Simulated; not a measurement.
# GaN (F-43m): the host for defect calculations, part 2 of 2

Aim: the runs on the perfect crystal GaN (F-43m) that a defect calculation needs first.

Plane-wave PAW DFT, r2SCAN; relaxation of the host's cell and atoms (the session's first sound run).

So far. Step 3 (Dielectric tensors of the host): The electronic dielectric tensor is isotropic, 6.01. The static dielectric tensor is isotropic, 10.56.

### 5. Self-consistent run

This step: plane-wave PAW DFT, r2SCAN; single point of the defect-free supercell, a test of its k-points.

System of this step: GaN (F-43m). The cell holds 54 atoms: 27 Ga and 27 N. Cell: a = 9.542 Å, b = 9.542 Å, c = 9.542 Å, α = 60.0°, β = 60.0°, γ = 60.0°.

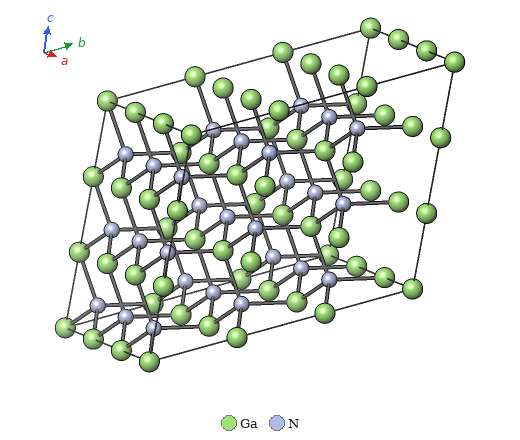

The cell of this step (gallium green, nitrogen light blue). Bonds to atoms that aren't drawn are left out. Some periodic images of atoms are drawn too.

pristine.sampling/input.yaml

```yaml
crystal:
  lattice:
    - [0.0, 6.7471812, 6.7471812]
    - [6.7471812, 0.0, 6.7471812]
    - [6.7471812, 6.7471812, 0.0]
  atoms:
    - { symbol: Ga, position: [0.0, 0.0, 0.0] }
    - { symbol: "N", position: [0.0833333333, 0.0833333333, 0.0833333333] }
    - { symbol: Ga, position: [0.0, 0.0, 0.3333333333] }
    - { symbol: "N", position: [0.0833333333, 0.0833333333, 0.4166666667] }
    - { symbol: Ga, position: [0.0, 0.0, 0.6666666667] }
    - { symbol: "N", position: [0.0833333333, 0.0833333333, 0.75] }
    - { symbol: Ga, position: [0.0, 0.3333333333, 0.0] }
    - { symbol: "N", position: [0.0833333333, 0.4166666667, 0.0833333333] }
    - { symbol: Ga, position: [0.0, 0.3333333333, 0.3333333333] }
    - { symbol: "N", position: [0.0833333333, 0.4166666667, 0.4166666667] }
    - { symbol: Ga, position: [0.0, 0.3333333333, 0.6666666667] }
    - { symbol: "N", position: [0.0833333333, 0.4166666667, 0.75] }
    - { symbol: Ga, position: [0.0, 0.6666666667, 0.0] }
    - { symbol: "N", position: [0.0833333333, 0.75, 0.0833333333] }
    - { symbol: Ga, position: [0.0, 0.6666666667, 0.3333333333] }
    - { symbol: "N", position: [0.0833333333, 0.75, 0.4166666667] }
    - { symbol: Ga, position: [0.0, 0.6666666667, 0.6666666667] }
    - { symbol: "N", position: [0.0833333333, 0.75, 0.75] }
    - { symbol: Ga, position: [0.3333333333, 0.0, 0.0] }
    - { symbol: "N", position: [0.4166666667, 0.0833333333, 0.0833333333] }
    - { symbol: Ga, position: [0.3333333333, 0.0, 0.3333333333] }
    - { symbol: "N", position: [0.4166666667, 0.0833333333, 0.4166666667] }
    - { symbol: Ga, position: [0.3333333333, 0.0, 0.6666666667] }
    - { symbol: "N", position: [0.4166666667, 0.0833333333, 0.75] }
    - { symbol: Ga, position: [0.3333333333, 0.3333333333, 0.0] }
    - { symbol: "N", position: [0.4166666667, 0.4166666667, 0.0833333333] }
    - { symbol: Ga, position: [0.3333333333, 0.3333333333, 0.3333333333] }
    - { symbol: "N", position: [0.4166666667, 0.4166666667, 0.4166666667] }
    - { symbol: Ga, position: [0.3333333333, 0.3333333333, 0.6666666667] }
    - { symbol: "N", position: [0.4166666667, 0.4166666667, 0.75] }
    - { symbol: Ga, position: [0.3333333333, 0.6666666667, 0.0] }
    - { symbol: "N", position: [0.4166666667, 0.75, 0.0833333333] }
    - { symbol: Ga, position: [0.3333333333, 0.6666666667, 0.3333333333] }
    - { symbol: "N", position: [0.4166666667, 0.75, 0.4166666667] }
    - { symbol: Ga, position: [0.3333333333, 0.6666666667, 0.6666666667] }
    - { symbol: "N", position: [0.4166666667, 0.75, 0.75] }
    - { symbol: Ga, position: [0.6666666667, 0.0, 0.0] }
    - { symbol: "N", position: [0.75, 0.0833333333, 0.0833333333] }
    - { symbol: Ga, position: [0.6666666667, 0.0, 0.3333333333] }
    - { symbol: "N", position: [0.75, 0.0833333333, 0.4166666667] }
    - { symbol: Ga, position: [0.6666666667, 0.0, 0.6666666667] }
    - { symbol: "N", position: [0.75, 0.0833333333, 0.75] }
    - { symbol: Ga, position: [0.6666666667, 0.3333333333, 0.0] }
    - { symbol: "N", position: [0.75, 0.4166666667, 0.0833333333] }
    - { symbol: Ga, position: [0.6666666667, 0.3333333333, 0.3333333333] }
    - { symbol: "N", position: [0.75, 0.4166666667, 0.4166666667] }
    - { symbol: Ga, position: [0.6666666667, 0.3333333333, 0.6666666667] }
    - { symbol: "N", position: [0.75, 0.4166666667, 0.75] }
    - { symbol: Ga, position: [0.6666666667, 0.6666666667, 0.0] }
    - { symbol: "N", position: [0.75, 0.75, 0.0833333333] }
    - { symbol: Ga, position: [0.6666666667, 0.6666666667, 0.3333333333] }
    - { symbol: "N", position: [0.75, 0.75, 0.4166666667] }
    - { symbol: Ga, position: [0.6666666667, 0.6666666667, 0.6666666667] }
    - { symbol: "N", position: [0.75, 0.75, 0.75] }
basis:
  ecutwfc: 500
  xc_grid: 2
hamiltonian:
  xc: r2scan
kpoints:
  mp_grid: { grid: [1, 1, 1], shift: [0.25, 0.25, 0.25] }
scf:
  occupations: { method: fermi_dirac, width: 0.01 }
  max_iter: 80
```

Run with:

```sh
$ dft run input.yaml --threads 4 --pin off --max-ram 7536MiB --backend cpu --events-out ev --progress --plain --runs-dir out
```

Numbers of over 12 decimals in the logs are rounded to 6 here.

The log of the run:

```text
[...]
Crystal: 54 atoms, lattice volume = 614.323 Å³
Basis set: ecut = 500 eV, 15593 PW (Γ), exchange–correlation on 144×144×144 points (8 copies of the dense FFT grid, shifted against one another)
Bands: 297, of which v1, the nominal top of the filled ones, is band 243 counted from 1 (242 counted from 0)
Symmetry: 162 space group operations
k-points: 1
[...]
SCF iter   1: F=—  HF=-112757.588346 eV  |F-HF|=—  |Δ(HF+E_count)|=         —  Δρ=1.46e-2  dr2=6.48e-1  dr2_τ=2.93e0  ethr=1.77e-3  ⟨swp⟩=6.0  Hψ=1250  notcnv=0  defer=3
[...]
SCF iter   3: F=—  HF=-112758.478312 eV  |F-HF|=—  |Δ(HF+E_count)|=   1.94e-3  Δρ=3.85e-3  dr2=3.85e-2  dr2_τ=2.17e-3  ethr=3.90e-5  ⟨swp⟩=3.0  Hψ=494  notcnv=0  defer=33
automatic band count: iteration 3 solves 281 bands in place of 297: the levels show a gap, and the empty bands left out lie too high to hold charge; the band table lists the bands solved (type scf.n_extra_bands for more)
SCF iter   4: F=—  HF=-112758.477469 eV  |F-HF|=—  |Δ(HF+E_count)|=   8.42e-4  Δρ=5.39e-4  dr2=1.41e-3  dr2_τ=3.76e-4  ethr=7.93e-6  ⟨swp⟩=3.0  Hψ=496  notcnv=0  defer=33
[...]
SCF iter   7: F=-112758.477672 eV  HF=-112758.477672 eV  |F-HF|=8.56e-8  |Δ(HF+E_count)|=   2.60e-6  Δρ=5.39e-6  dr2=1.59e-7  dr2_τ=3.11e-9  ethr=1.26e-10  ⟨swp⟩=3.0  Hψ=753  notcnv=0
SCF 1 converged in 7 iterations: F = -112758.477672 eV  dr2 = 1.59e-7
[...]
SCF converged after 7 iterations
Free energy (F): -112758.477672 eV
[...]
Internal energy: -112758.477672 eV  (E = F + TS)
E sigma→0 (E₀):  -112758.477672 eV
Fermi energy:    10.892157 eV
[...]
```

Run time: 11 s. Hardware: 4 threads of Arm Neoverse V1, shared host; peak memory 1.6 GiB.

Numbers from this step:

```yaml
energy_over_dense_mesh: 0.06669 eV/atom
```

### 6. Results

```json
{
 "primitive cell vectors, lengths": "3.181, 3.181, 3.181 Å",
 "electronic dielectric constant": "6.01",
 "static dielectric constant": "10.56",
 "gap on the k-mesh of the response run (PBEsol)": "1.70 eV",
 "energy an atom at one point at (¼, ¼, ¼) less that on the dense mesh": "0.067 eV"
}
```

In words: The k-mesh can miss the band edges, so this gap is an upper bound at this level. All at zero temperature.

[Logs are printed without paths, hosts, clocks, repeated set-up lines and the standing remarks that a program may print on its own settings, such as how far it seeks lower states.]

[Hosts, paths, dates, database ids (printed as entryN), source tags and the programs' standing remarks are cut or masked in the printed files.]

[Runs of the host that timed out are not shown.]

[For some hosts the program warned that the k-mesh of the response run may be too coarse for force constants and the static dielectric constant; such warnings are not always shown.]

[The program warned that the k-mesh of a response run behind this text may be too coarse: force constants, and the static dielectric constant and all else formed from them, are not shown converged.]
